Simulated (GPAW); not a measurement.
# Bands by layer and vacuum level of the (110) face of bcc Li (6-atom slab), part 2 of 2

Wanted: the bands by layer, the work function or ionisation potential, and valence spectra of the (110) face of bcc Li (6-atom slab).

GPAW 26.7.0; DFT, PBEsol, PAW datasets of GPAW, plane waves, scalar-relativistic.

So far, work function, upper face (eV): step 2 (relaxation) 3.17.

## Step 3: Bands by layer

The main run: bands along the zone's path, each state's share in the top and middle regions, the DOS and the planar potential.

Contents of run.py:

```python
import json
import numpy as np
from ase import Atoms
from ase.parallel import paropen
from gpaw import GPAW, PW, FermiDirac, Mixer, MixerDif, setup_paths

setup_paths.insert(0, '.')
atoms = Atoms(['Li', 'Li', 'Li', 'Li', 'Li', 'Li'],
              cell=[[3.039143, 0.0, 0.0], [-4.052191, 2.865331, 0.0], [0.0, 0.0, 25.407249]],
              scaled_positions=[[1.0, 1.0, 0.732622], [1.0, 0.5, 0.643198], [1.0, 1.0, 0.548834], [1.0, 0.5, 0.451166], [1.0, 1.0, 0.356793], [1.0, 0.5, 0.267391]],
              pbc=(True, True, True))
params = dict(mode=PW(500),
              xc='PBEsol',
              kpts={'size': (20, 20, 1), 'gamma': True},
              occupations=FermiDirac(0.05),
              nbands=-9,
              maxiter=200,
              txt='gs.txt',
              mixer=Mixer(0.05, 8, 80))
atoms.calc = calc = GPAW(**params)
atoms.get_potential_energy()
ef = calc.get_fermi_level()
nk, ns = len(calc.get_ibz_k_points()), calc.get_number_of_spins()
out = dict(free=atoms.get_potential_energy(force_consistent=True), ef=ef, nel=calc.get_number_of_electrons(), cell=atoms.cell[:], frac=atoms.get_scaled_positions(wrap=False),
           eig=[[calc.get_eigenvalues(k, s) for k in range(nk)] for s in range(ns)], forces=atoms.get_forces(apply_constraint=False))
out['v'] = calc.get_electrostatic_potential().mean(axis=(0, 1))
out['site_potential'] = calc.get_atomic_electrostatic_potentials()
dos = calc.dos(shift_fermi_level=False)
e = ef + np.arange(-30, 12, 0.05)
out['e'], out['dos'] = e - ef, dos.raw_dos(e, width=0.15)
kpts = [[0.5, 0.0, 0.0], [0.458333, 0.0, 0.0], [0.416667, 0.0, 0.0], [0.375, 0.0, 0.0], ..., [0.025, 0.025, 0.0]]  # list cut here
bands = calc.fixed_density(kpts=kpts, symmetry='off', txt='bands.txt', convergence={'bands': -2})
out['band_e'] = [[bands.get_eigenvalues(k, s) for k in range(len(kpts))] for s in range(ns)]
bands.write('bands.gpw', mode='all')
with paropen('out.json', 'w') as f:
    json.dump(out, f, default=lambda a: a.tolist())
```

Command:

```
$ gpaw-setup -f PBEsol Li > setup.log
$ OMP_NUM_THREADS=1 mpirun -n 4 gpaw python run.py > run.log
```

Log:

```text
__  _  _
 | _ |_)|_||  |
 |__||  | ||/\| - 26.7.0

units:  Angstrom and eV
cores:  4
OpenMP: True

Versions:

Paths:

Git-hashes:

OMP_NUM_THREADS: 1

Environment variables:
  GPAW_CPUPY:          False
  GPAW_DEBUG:          False
  GPAW_MPI_BACKEND:    cgpaw
  GPAW_MPI_OPTIONS:    None
  GPAW_NO_C_EXTENSION: False
  GPAW_NO_GPU_MPI:     False
  GPAW_TRACE:          False
  GPAW_USE_GPUS:       False

Input parameters:
  mode=PW(ecut=500.0),
  kpts=MonkhorstPack(size=(20, 20, 1), gamma=True),
  maxiter=200,
  mixer=Pulay(name='pulay', nmaxold=8, beta=0.05, weight=80, sigma=0.015, g_ss=None),
  nbands=-9,
  occupations=Occupations(name='fermi-dirac', width=0.05, fixmagmom=False),
  xc=XC(name='PBEsol')

Diagonalizing LCAO Hamiltonian
Converting LCAO to pw mode

        Li

            Li

        Li

            Li

        Li

            Li

Atoms  # Å, Bohr magnetons
|   | symbol |         x |        y |         z |    initial magnetic moments |
|---|--------|-----------|----------|-----------|-----------------------------|
| 0 |     Li | -1.013048 | 2.865331 | 18.613910 | ( 0.0000,  0.0000,  0.0000) |
| 1 |     Li |  1.013048 | 1.432665 | 16.341892 | ( 0.0000,  0.0000,  0.0000) |
| 2 |     Li | -1.013048 | 2.865331 | 13.944362 | ( 0.0000,  0.0000,  0.0000) |
| 3 |     Li |  1.013048 | 1.432665 | 11.462887 | ( 0.0000,  0.0000,  0.0000) |
| 4 |     Li | -1.013048 | 2.865331 |  9.065129 | ( 0.0000,  0.0000,  0.0000) |
| 5 |     Li |  1.013048 | 1.432665 |  6.793670 | ( 0.0000,  0.0000,  0.0000) |

Unit cell  # Å
| periodic |         x |        y |         z |   lengths |     angles |
|----------|-----------|----------|-----------|-----------|------------|
|      yes |  3.039143 | 0.000000 |  0.000000 |  3.039143 |  90.000000 |
|      yes | -4.052191 | 2.865331 |  0.000000 |  4.962900 |  90.000000 |
|      yes |  0.000000 | 0.000000 | 25.407249 | 25.407249 | 144.735617 |

Number of symmetries: 2
Symmetry operations  # r_c * U_cc + t_c -> r_c
|   | kind |            matrix            |
|---|------|------------------------------|
| 0 |  E   |  1, 0, 0,  0, 1, 0,  0, 0, 1 |
| 1 |  C2  | -1, 0, 0,  0,-1, 0,  0, 0, 1 |

BZ-sampling:
  Number of BZ points: 400
  Number of IBZ points: 202

  Monkhorst-Pack size: [20, 20, 1]
  Monkhorst-Pack shift: [0.025, 0.025, 0.0]

K-points  # in reciprocal-cell coordinates
|     |                                coordinates |     weight |
|-----|--------------------------------------------|------------|
|   0 | ( -0.00000000,  -0.00000000,   0.00000000) | 0.00250000 |
|   1 | ( -0.00000000,   0.05000000,   0.00000000) | 0.00500000 |
|   2 | ( -0.00000000,   0.10000000,   0.00000000) | 0.00500000 |
|   3 | ( -0.00000000,   0.15000000,   0.00000000) | 0.00500000 |
|   4 | ( -0.00000000,   0.20000000,   0.00000000) | 0.00500000 |
|   5 | ( -0.00000000,   0.25000000,   0.00000000) | 0.00500000 |
|   6 | ( -0.00000000,   0.30000000,   0.00000000) | 0.00500000 |
|   7 | ( -0.00000000,   0.35000000,   0.00000000) | 0.00500000 |
|   8 | ( -0.00000000,   0.40000000,   0.00000000) | 0.00500000 |
|   9 | ( -0.00000000,   0.45000000,   0.00000000) | 0.00500000 |
| ... |                                            |            |
| 201 | (  0.50000000,   0.50000000,   0.00000000) | 0.00250000 |

Plane wave coefficients: 5697
Cutoff: 500.0 eV

Spin-components: 1 (collinear spins)
Bands:           12
Projectors:      30
Spin-degeneracy: 2
Datatype:        complex128

  Storage: CPU
  Wave functions: 219_478_656 bytes (54_869_664 per core)
  Projectors: 365_797_760 bytes (91_449_440 per core)

Parallelization:
  kpt:    4
  domain: 1
  band:   1

Density:
  Valence electrons: 6.0
  Components: 1
  Grid points: [ 16  27 135]
  Charge: 0.0  # |e|

Potential:
  Grid points: [ 16  27 135]

species:
  Li:
    name:    Lithium
    Z:       3.0
    valence: 1
    core:    2
    charge:  0.0  # [|e|]
    compensation charges:
      type: gauss
      rc: 0.33  # [Å]
      lmax: 2
    cutoffs:
      filter: 1.91  # [Å]
      core: 2.55  # [Å]
    projectors
    | kind |    occ | energy [eV] | rcut [Å] |
    |------|--------|-------------|----------|
    |   2s |  1.000 |      -2.822 |    1.058 |
    |   2p |  0.000 |      -1.056 |    1.058 |
    |    s |        |      24.389 |    1.058 |
    |    p |        |      26.155 |    1.058 |
    |    d |        |       0.000 |    1.058 |

    Using partial waves for Li as LCAO basis

Reference energy: -1206.215239  # eV

eigensolver:
  PPCG
  Converge bands: occupied
  niter=2

density mixing:
  Pulay-Mixer
  Linear mixing parameters: 0.05
  Old densities: 8
  Fourier metric: weight=80, sigma=0.015

occupation numbers:
  Fermi-Dirac:
    width: 0.0500  # eV

poisson solver:
  ecut: 4000.0  # eV

xc functional:
  name: PBEsol with 2 nearest neighbor stencil

Initialization done in: 2.467 s

convergence criteria:
- Maximum [total energy] change in last 3 cyles: 0.0005 eV / valence electron
- Maximum integral of absolute [dens]ity change: 0.0001 electrons / valence electron
- Maximum integral of absolute [eigenst]ate change: 4e-08 eV^2 / valence electron
maximum number of iterations: 200

SCF iterations
|iter     |     time |      energy | eigst |  dens |
|---------|----------|-------------|-------|-------|
|iter:   1|       0s |  -11.668923 | -0.10 |       |
|iter:   2|       3s |  -11.427271 | -1.34 | -0.68 |
|iter:   3|       6s |  -11.355387 | -2.74 | -0.80 |
|iter:   4|      10s |  -11.250939 | -3.03 | -0.89 |
|iter:   5|      13s |  -11.239332 | -3.12 | -1.12 |
|iter:   6|      16s |  -11.237303 | -3.75 | -1.33 |
|iter:   7|      20s |  -11.238169c| -3.93 | -1.44 |
|iter:   8|      23s |  -11.246341 | -3.17 | -1.55 |
|iter:   9|      27s |  -11.243038 | -3.65 | -1.59 |
|iter:  10|      30s |  -11.242714 | -5.46 | -2.05 |
|iter:  11|      33s |  -11.242569c| -4.88 | -2.13 |
|iter:  12|      37s |  -11.242562c| -5.87 | -3.02 |
|iter:  13|      40s |  -11.242569c| -7.18 | -3.02 |
|iter:  14|      43s |  -11.242568c| -7.73c| -3.52 |
|iter:  15|      46s |  -11.242569c| -7.04 | -3.56 |
|iter:  16|      48s |  -11.242570c| -7.74c| -4.05c|

Converged in 16 steps
SCF loop duration: 51.207 s (3.200 s/step)
Energy contributions relative to reference atoms: (reference = -1206.215239)

Energy contributions:
  Kinetic:          11.241218
  Coulomb:          -9.748511
  Zero:              0.000283
  External:          0.000000
  Xc:              -12.723676
  Entropy:          -0.023767
  Spinorbit:         0.000000
  ----------------------------
  Free energy:     -11.254453
  Extrapolated:    -11.242570

dipole moment: (-3.494578, -4.942060, 0.000112)  # |e|*Ang

Fermi level: -1.106
Eigenvalues  # (at kpt = [-0.000, -0.000, 0.000])
| band index |      eig [eV] | occ [0-2] |
|------------|---------------|-----------|
|          0 |        -4.547 |     2.000 |
|          1 |        -4.282 |     2.000 |
|          2 |        -3.724 |     2.000 |
|          3 |        -2.951 |     2.000 |
|          4 |        -2.042 |     2.000 |
|          5 |        -1.122 |     1.161 |
|          6 |        -0.668 |     0.000 |
|          7 |         1.712 |     0.000 |
|          8 |         2.038 |     0.000 |
|          9 |         3.318 |     0.000 |
|         10 |         3.414 |     0.000 |
|         11 |         5.397 |     0.000 |

No gap
No difference between direct/indirect transitions

Forces  # eV/Ang
|       x |       y |        z |
|---------|---------|----------|
| 0.00000 | 0.00000 |  0.02305 |  # Li   0
| 0.00000 | 0.00000 | -0.02228 |  # Li   1
| 0.00000 | 0.00000 | -0.04032 |  # Li   2
| 0.00000 | 0.00000 |  0.04012 |  # Li   3
| 0.00000 | 0.00000 |  0.02303 |  # Li   4
| 0.00000 | 0.00000 | -0.02369 |  # Li   5

Force computation time: 0.385  # s

timing:  # [seconds]
  Total:  65.328  # ━━━━━━━━━━━━━━━━━━━━━━━━━━━━━━━━━━━━━━━━━━━━━━━━━━━━━━━━━
  Init:    2.199  # ━━
  SCF:    51.207  # ━━━━━━━━━━━━━━━━━━━━━━━━━━━━━━━━━━━━━━━━━━━━╸
  Forces:  0.385  # ╸

Max RSS: 398.840  # MiB
```

Wall time 67 s (4 MPI ranks of Intel Xeon 6975P-C (Granite Rapids), shared host).

Numbers from this step:

```
free energy               : -11.25 eV
Fermi energy              : -1.106 eV
work function, upper face : 3.165 eV
work function, lower face : 3.165 eV
DOS at the Fermi level    : 2.869 states/eV/cell
```

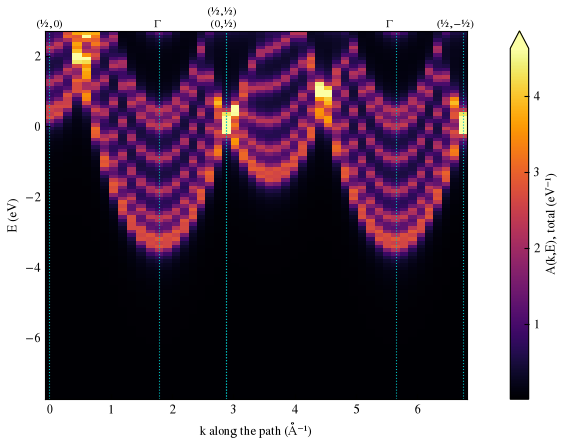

A(k,E), total over k along the path and E. Zero: Fermi level.

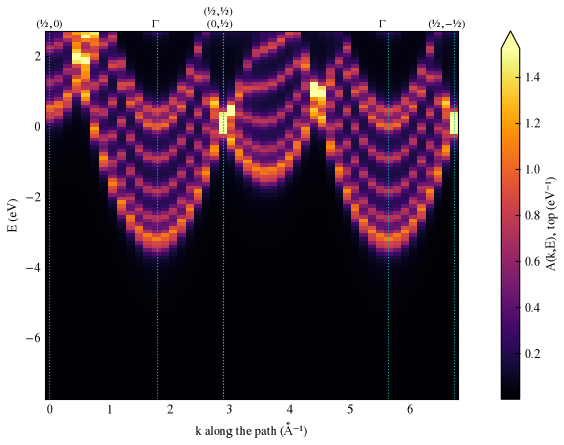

A(k,E), top over k along the path and E. Zero: Fermi level.

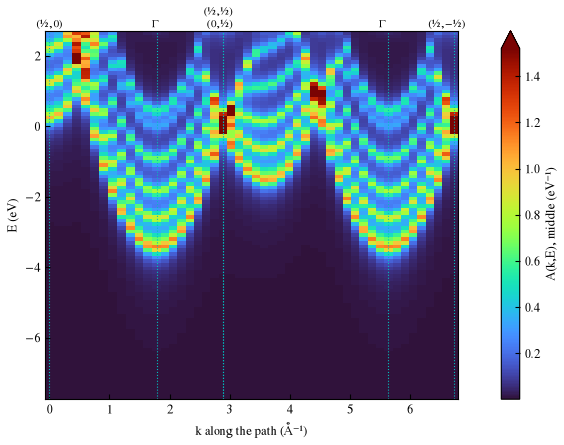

A(k,E), middle over k along the path and E. Zero: Fermi level.

Peaks of A(k,E) at the labelled points: for each region the eleven nearest the zero at most, each over 6 % of that point's highest, and the highest may be left out; weight and spread sum the levels within three half widths or 0.3 eV, so near peaks share levels. Peaks of the spectral function:

| point | weight on | E (eV) | A (1/eV) | weight near the peak | rms spread of levels (eV) |
| --- | --- | --- | --- | --- | --- |
| (½,0) | total | 0.26 | 2.681 | 2 | 0.142 |
| (½,0) | total | 0.52 | 2.729 | 2 | 0.142 |
| (½,0) | total | 1.24 | 2.347 | 1 | 0 |
| (½,0) | total | 2.22 | 2.368 | 1 | 0 |
| (½,0) | top | 0.28 | 0.827 | 0.717 | 0.138 |
| (½,0) | top | 0.52 | 1.105 | 0.717 | 0.138 |
| (½,0) | top | 1.24 | 0.686 | 0.285 | 0 |
| (½,0) | top | 2.22 | 0.728 | 0.306 | 0 |
| (½,0) | middle | 0.26 | 1.039 | 0.565 | 0.115 |
| (½,0) | middle | 1.24 | 0.975 | 0.43 | 0 |
| (½,0) | middle | 2.22 | 0.912 | 0.388 | 0 |
| Γ | total | -3.42 | 2.771 | 2 | 0.133 |
| Γ | total | -3.2 | 2.84 | 2 | 0.133 |
| Γ | total | -2.62 | 2.443 | 1 | 0 |
| Γ | total | -1.84 | 2.325 | 1 | 0 |
| Γ | total | -0.94 | 2.297 | 1 | 0 |
| Γ | total | -0.02 | 2.423 | 1 | 0 |
| Γ | total | 0.44 | 2.389 | 1 | 0 |
| Γ | top | -3.18 | 1.104 | 0.682 | 0.128 |
| Γ | top | -2.62 | 0.774 | 0.31 | 0 |
| Γ | top | -1.84 | 0.773 | 0.332 | 0 |
| Γ | top | -0.94 | 0.795 | 0.345 | 0 |
| Γ | top | -0.02 | 1.032 | 0.436 | 0 |
| Γ | top | 0.44 | 0.894 | 0.37 | 0 |
| Γ | middle | -3.44 | 1.16 | 0.636 | 0.11 |
| Γ | middle | -2.62 | 0.893 | 0.38 | 0 |
| Γ | middle | -1.84 | 0.776 | 0.336 | 0 |
| Γ | middle | -0.94 | 0.699 | 0.309 | 0 |
| Γ | middle | 0 | 0.339 | 0.372 | 0.213 |
| Γ | middle | 0.44 | 0.571 | 0.25 | 0 |
| (0,½) | total | 0.04 | 8.453 | 6 | 0.13 |
| (0,½) | top | 0.04 | 2.767 | 1.988 | 0.131 |
| (0,½) | middle | 0.02 | 2.922 | 2.024 | 0.128 |
| (½,½) | total | 0.04 | 8.453 | 6 | 0.13 |
| (½,½) | top | 0.04 | 2.767 | 1.988 | 0.131 |
| (½,½) | middle | 0.02 | 2.922 | 2.024 | 0.128 |
| (½,−½) | total | 0.04 | 8.453 | 6 | 0.13 |
| (½,−½) | top | 0.04 | 2.767 | 1.988 | 0.131 |
| (½,−½) | middle | 0.02 | 2.922 | 2.024 | 0.128 |

The planar mean, electrostatic potential oscillates, so the rows of the table below give means over windows of 2.4 Å about each position, cut where the curve ends. Its maxima inside the range that stand out by 2 % of the span (Å: eV): 7.9: 1.46, 10.3: 1.74, 12.7: 1.90, 15.2: 1.74, 17.5: 1.46. Its minima: 6.8: -3.26, 9.0: -2.90, 11.5: -2.99, 13.9: -2.99, 16.4: -2.90, 18.6: -3.26.

From the Fermi level. The planar mean, electrostatic potential by z; means over each step:

| z (Å) | planar mean, electrostatic potential (eV) |
| --- | --- |
| 1.20 | 3.16 |
| 3.60 | 3.09 |
| 6.00 | 0.00317 |
| 8.40 | -0.460 |
| 10.80 | -0.279 |
| 13.20 | -0.168 |
| 15.60 | -0.253 |
| 18.00 | -0.606 |
| 20.40 | 2.20 |
| 22.80 | 3.15 |
| 25.20 | 3.16 |

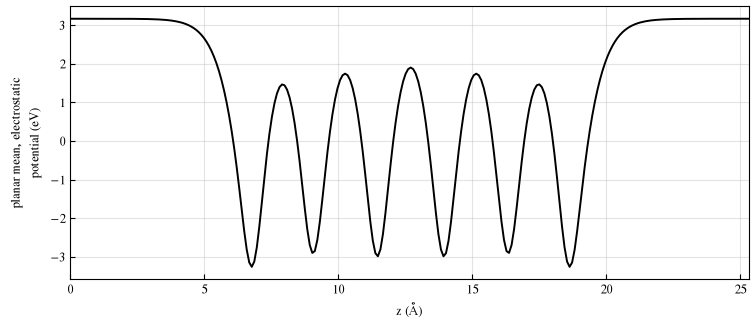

Planar mean, electrostatic potential against z.

DOS against E, zero at the Fermi level; read off at these points:

| E (eV) | DOS (states/eV/cell) |
| --- | --- |
| -4.00 | 0 |
| -3.50 | 0.141 |
| -3.00 | 0.95 |
| -2.50 | 1.34 |
| -2.00 | 1.54 |
| -1.50 | 2.05 |
| -1.00 | 2.13 |
| -0.50 | 2.29 |
| 0.00 | 2.87 |
| 0.30 | 3.83 |
| 0.50 | 3.65 |
| 1.00 | 2.97 |
| 1.50 | 2.35 |
| 2.00 | 1.52 |
| 2.50 | 1.08 |
| 3.00 | 3.17 |
| 3.20 | 5.29 |
| 3.50 | 5.10 |

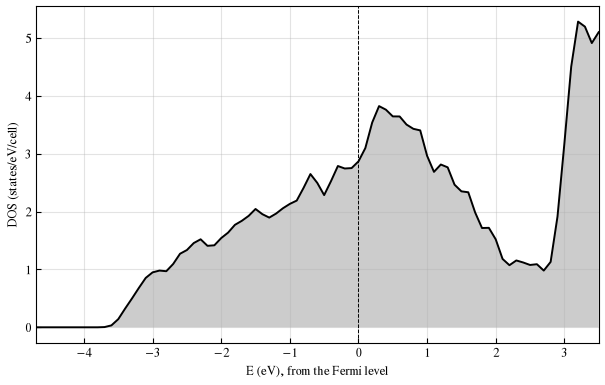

DOS against E.

Electrostatic potential energy averaged over the atom's compensation charge by atom:

| atom | electrostatic potential energy averaged over the atom's compensation charge (eV) |
| --- | --- |
| Li1 | -23.6 |
| Li2 | -23.1 |
| Li3 | -23.1 |
| Li4 | -23.1 |
| Li5 | -23.1 |
| Li6 | -23.6 |

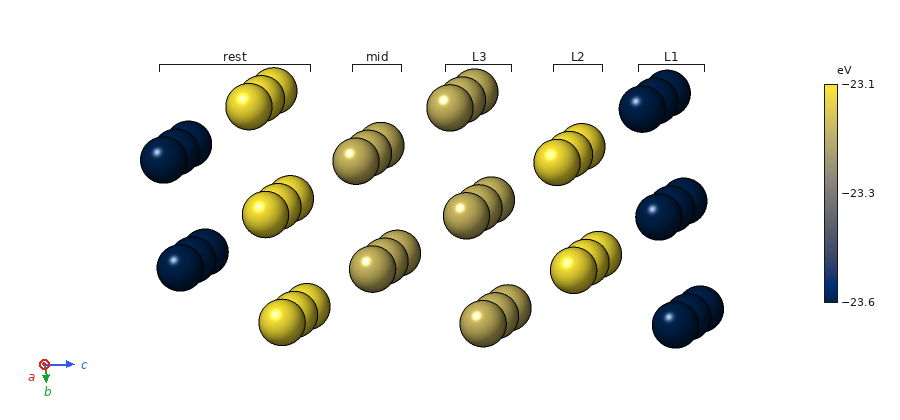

Atoms coloured by electrostatic potential energy averaged over the atom's compensation charge. 2×2×1 cells are drawn. Some periodic images of atoms are drawn too.

States with weight above 0.08 nearest the zero at (½,0) of the zone, within the window kept, -3.4 to 2.6 eV (levels that the program groups as degenerate share a row):

| E (eV) | weight, total | weight, top | weight, middle |
| --- | --- | --- | --- |
| 0.25 | 1.00 | 0.28 | 0.45 |
| 0.54 | 1.00 | 0.44 | 0.12 |
| 1.25 | 1.00 | 0.28 | 0.43 |
| 2.22 | 1.00 | 0.31 | 0.39 |

States with weight above 0.08 nearest the zero at Γ of the zone, within the window kept, -3.4 to 2.6 eV (levels that the program groups as degenerate share a row):

| E (eV) | weight, total | weight, top | weight, middle |
| --- | --- | --- | --- |
| -3.44 | 1.00 | 0.25 | 0.50 |
| -3.18 | 1.00 | 0.43 | 0.14 |
| -2.62 | 1.00 | 0.31 | 0.38 |
| -1.84 | 1.00 | 0.33 | 0.34 |
| -0.94 | 1.00 | 0.34 | 0.31 |
| -0.02 | 1.00 | 0.44 | 0.12 |
| 0.44 | 1.00 | 0.37 | 0.25 |

States with weight above 0.08 nearest the zero at (0,½) of the zone, within the window kept, -3.4 to 2.6 eV (levels that the program groups as degenerate share a row):

| E (eV) | weight, total | weight, top | weight, middle |
| --- | --- | --- | --- |
| -0.07 | 2.00 | 0.65 | 0.71 |
| 0.06 | 2.00 | 0.65 | 0.70 |
| 0.25 | 2.00 | 0.69 | 0.61 |

States with weight above 0.08 nearest the zero at (½,½) of the zone, within the window kept, -3.4 to 2.6 eV (levels that the program groups as degenerate share a row):

| E (eV) | weight, total | weight, top | weight, middle |
| --- | --- | --- | --- |
| -0.07 | 2.00 | 0.65 | 0.71 |
| 0.06 | 2.00 | 0.65 | 0.70 |
| 0.25 | 2.00 | 0.69 | 0.61 |

The largest force component on a free atom is 0.024 eV/Å, so the atoms are at rest for these settings too.

## Step 4: Summary of results

```json
{"work function": "3.16 eV"}
```

The Fermi level of the (110) face of bcc Li (6-atom slab) lies 3.16 eV below the vacuum. No level with weight over 0.3 between −3.0 and 2.7 eV at the labelled points has over 36 % of its weight in the top region and under 6 % in the middle, the test used here for a surface state; levels near these limits can still be surface states of a thicker slab. Small or evenly spaced maxima in the DOS and spectra can be ripples of the k-mesh or the slab's few quantum-well levels. The slab's own atoms span 11.8 Å, so bulk bands appear as a few quantum-well levels, and states of the two faces can mix.

[Logs are printed without paths, hosts, clocks, repeated set-up lines and the standing remarks that a program may print on its own settings, such as how far it seeks lower states.]

[Hosts, paths, dates, database ids (printed as entryN), source tags and the programs' standing remarks are cut or masked in the printed files.]

[Maps of the electrostatic potential energy from the unnamed code leave out the sawtooth potential of an applied field or a dipole correction, so their vacuum need not be flat; work functions include it.]
